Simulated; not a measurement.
# V_O-Pb_Li (+3) in a 81-atom cell of Li2O (Fm-3m), part 2 of 2

Aim: the structure, spin and electronic states of V_O-Pb_Li in Li2O (Fm-3m) with charge +3. The model is a cell of 81 host atoms with 1 site emptied and Pb put on another atom's site.

Plane-wave PAW DFT, PBEsol; relaxation and single points of a defect supercell at fixed charge in a uniform background.

So far: The starting structure; Relaxing the atoms, PBEsol.

### Step 3. Single point on the relaxed structure

Level of this step: plane-wave PAW DFT, PBEsol; single point of a charged defect supercell on the structure relaxed with PBEsol; PAW set soft_1.

The relaxed structure is kept and the sampling changed to a 2×2×2 shifted mesh. This run also reports how far each state near the gap is spread.

The sampling is now a 2×2×2 shifted mesh.

Input file qp3.point/input.yaml:

```yaml
crystal:
  checkpoint: "../qp3.relax.run"
  host: checkpoint
total_charge: 3
basis:
  ecutwfc: 420
  xc_grid: 2
hamiltonian:
  xc: pbesol
  pseudopotentials: { kind: paw, paw: { folder: soft_1 }, xc_functional: pbe }
kpoints:
  mp_grid: { grid: [2, 2, 2], shift: [0.5, 0.5, 0.5] }
scf:
  occupations: { method: fermi_dirac, width: 0.01 }
  max_iter: 60
output:
  forces: true
  eigenvalues: true
  charged_corrections:
    epsilon: 2.94
    static_epsilon: 7.44
    defect_position: [0.625, 0.291667, 0.625]
  eigenstates: { localisation: true }
  populations: true
checkpoint:
  read: "../qp3.relax.run"
  write: "../qp3.point.run"
  compress: false
  write_wavefunctions: false
  write_every: 100000
```

Launch:

```
$ dft run input.yaml --threads 4 --pin off --max-ram 7536MiB --backend cpu --events-out ev --progress --plain --runs-dir out
```

Numbers of over 12 decimals in the logs are rounded to 6 here.

The log of the run:

```text
[...]
crystal.checkpoint: the structure is that of <dir>, a `relax` run, at its step 7: its result, under pbesol at a charge of 3 e; 80 atoms read, 0 with a starting moment; crystal.structure_sha256 for this input is
[...]
Crystal: 80 atoms, lattice volume = 647.690 Å³
Basis set: ecut = 420 eV, 12627 PW (Γ), exchange–correlation on 144×144×144 points (8 copies of the dense FFT grid, shifted against one another)
Bands: 243, of which v1, the nominal top of the filled ones, is band 163 counted from 1 (162 counted from 0)
Symmetry: 1 space group operations
[...]
k-points: 4 of 8 (time reversal used)
[...]
SCF iter   6: F=-37190.705885 eV  HF=-37190.705885 eV  |F-HF|=8.40e-9  |Δ(HF+E_count)|=   6.03e-8  Δρ=1.54e-6  dr2=2.21e-8  ethr=3.07e-11  ⟨swp⟩=21.8  Hψ=7287  notcnv=0
SCF 1 converged in 6 iterations: F = -37190.705885 eV  dr2 = 2.21e-8
[...]
SCF converged after 6 iterations
Free energy (F): -37190.705885 eV
[...]
Internal energy: -37190.705885 eV  (E = F + TS)
E sigma→0 (E₀):  -37190.705885 eV
Fermi energy:    5.143468 eV
[...]
--- Forces (eV/Å), atoms counted from 1 ---
  atom   1  Li     0.00548405    -0.02633748     0.00552658
  atom   2  Li    -0.01089909    -0.00826282    -0.01044017
  [... 28 atoms left out ...]
  atom  31  Pb    -0.04435188    -0.04432655    -0.04400144
  [... 2 atoms left out ...]
  atom  34  Li    -0.00293974    -0.00325656     0.00816035
  [... 5 atoms left out ...]
  atom  40  Li    -0.00336504     0.00809793    -0.00320433
  [... 3 atoms left out ...]
  atom  44  Li     0.00193624    -0.00802889    -0.00752539
  atom  45  O      0.02762755     0.00046663     0.00058182
  [... 12 atoms left out ...]
  atom  58  Li     0.00795023    -0.00329151    -0.00327851
  [... 3 atoms left out ...]
  atom  62  Li    -0.00756327     0.00216279    -0.00776072
  atom  63  O      0.00012546     0.02840149     0.00027671
  [... 4 atoms left out ...]
  atom  68  Li    -0.00766396    -0.00756860     0.00216213
  atom  69  O      0.00048326     0.00019231     0.02805696
  [... 11 atoms left out ...]
  max |Σ_I F_I| component: 2.15e-5 eV/Å
--- Charged-cell corrections in eV (Makov–Payne, q = +3.000 e, ε = 2.940 of the electrons, 7.440 with the ions) ---
[...]
E_corr1          = +7.357567  (monopole, q²α_M/2εL)
  F Makov-Payne    = n/a  (the rows are of the electrons' constant alone; dft place-levels tells what screens the charge)
[...]
--- Band table (eV) ---
[...]
[... further k-points left out ...]
--- Löwdin populations: 80 sites ---
  site symbol       q [e]
     0     Li      2.2761
     1     Li      2.2754
  [... 28 atoms left out ...]
    30     Pb     13.3691
  [... 2 atoms left out ...]
    33     Li      2.2712
  [... 5 atoms left out ...]
    39     Li      2.2712
  [... 3 atoms left out ...]
    43     Li      2.2675
    44      O      7.0465
  [... 12 atoms left out ...]
    57     Li      2.2712
  [... 3 atoms left out ...]
    61     Li      2.2675
    62      O      7.0465
  [... 4 atoms left out ...]
    67     Li      2.2675
    68      O      7.0465
  [... 11 atoms left out ...]
  spilling = 0.012267 (of n_electrons = 326.000000)
```

Elapsed: 51 s, on 4 threads of Arm Neoverse V2, shared host; peak memory 3.1 GiB; 3.2 min of CPU time.

Reading the cycles: dr2 is the Hartree energy of the density residual (eV), the measure of convergence; HF is the Harris–Foulkes estimate of the energy, which meets the free energy F at convergence.

Under PBEsol at a 2×2×2 shifted mesh the largest force component on this structure is 0.04 eV/Å.

From eigenstates.tsv, first k-point; energies on the run's zero. The participation number counts the atoms that a state is spread over, of 80; bands count from 0.

```csv
spin,band,energy (eV),occupation,participation,largest share on,share
both,157,3.082,2.00,24.4,O33,0.09
both,158,3.166,2.00,28.8,O21,0.07
both,159,3.167,2.00,28.8,O21,0.07
both,160,3.221,2.00,25.0,O33,0.11
both,161,3.361,2.00,23.3,O60,0.08
both,162,3.361,2.00,23.3,O36,0.08
both,163,6.919,0.00,13.4,Pb31,0.19
both,164,7.268,0.00,9.6,Pb31,0.27
both,165,7.268,0.00,9.6,Pb31,0.27
both,166,9.025,0.00,65.4,Li71,0.04
both,167,9.093,0.00,69.2,Li68,0.03
```

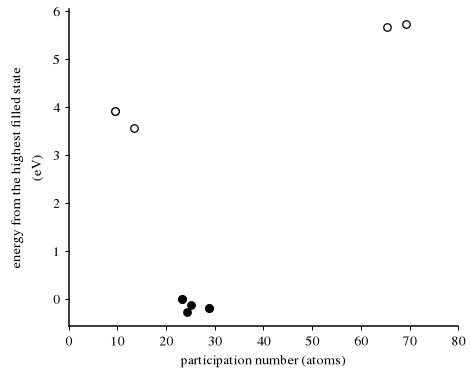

States next to the filling edge at the first k-point: energy against spread. Filled marks are occupied, open marks empty.

Under PBEsol at the first k-point of a 2×2×2 shifted mesh, the highest filled state is spread over 23 of 80 atoms, and the lowest empty one, 3.56 eV above it, is spread over 13 of 80 atoms.

Valence electrons by atom (Löwdin), nearest atoms first, with the excess over far atoms of the same element, which can also hold differences between inequivalent host sites (the log counts sites from 0):

| atom | distance from the centre (Å) | electrons | excess |
| --- | --- | --- | --- |
| Pb31 | 0.44 | 13.369 | - |
| O63 | 2.47 | 7.047 | -0.217 |
| O69 | 2.48 | 7.047 | -0.217 |
| Li62 | 2.48 | 2.268 | -0.008 |
| O45 | 2.48 | 7.047 | -0.217 |
| Li68 | 2.48 | 2.268 | -0.008 |
| Li44 | 2.48 | 2.267 | -0.008 |
| Li58 | 2.70 | 2.271 | -0.004 |

### Step 4. Results

* charge: +3
* total moment: none, the run has no spin polarisation
* energy gained in the first finished relaxation of this state as set up: 6.74 eV, from the randomly displaced start
* largest displacement from the ideal sites: 0.61 Å
* atoms nearest to the centre: Pb 0.44, O 2.47, O 2.48, Li 2.48, O 2.48, Li 2.48, Li 2.48 Å
* highest filled state at the first k-point: spread over 23 of 80 atoms
* lowest empty state at the first k-point: 3.56 eV above it, spread over 13 of 80 atoms

What this shows: At charge +3 the cell relaxes by 6.74 eV from its start (a figure that depends in part on that start) in its first finished relaxation; after the last one (PBEsol) atoms stand up to 0.61 Å from the ideal sites; at the first k-point the highest filled state is spread over 23 of 80 atoms and the lowest empty one lies 3.56 eV above it. The energy fell by 6.744 eV from the randomly displaced start; against the sites as typed, Li44 ends farthest off, by 0.61 Å, once the mean shift is taken out. Keep in mind: PBEsol makes the gap too small and tends to spread out bound carriers; spin–orbit coupling, which can matter with heavy atoms, is left out.

[Logs are printed without paths, hosts, clocks, repeated set-up lines and the standing remarks that a program may print on its own settings, such as how far it seeks lower states.]

[Hosts, paths, dates, database ids (printed as entryN), source tags and the programs' standing remarks are cut or masked in the printed files.]

[A defect's name tells the site on which it was built; relaxed atoms can leave that site.]

[For some hosts the program warned that the k-mesh of the response run may be too coarse for force constants and the static dielectric constant; such warnings are not shown here.]
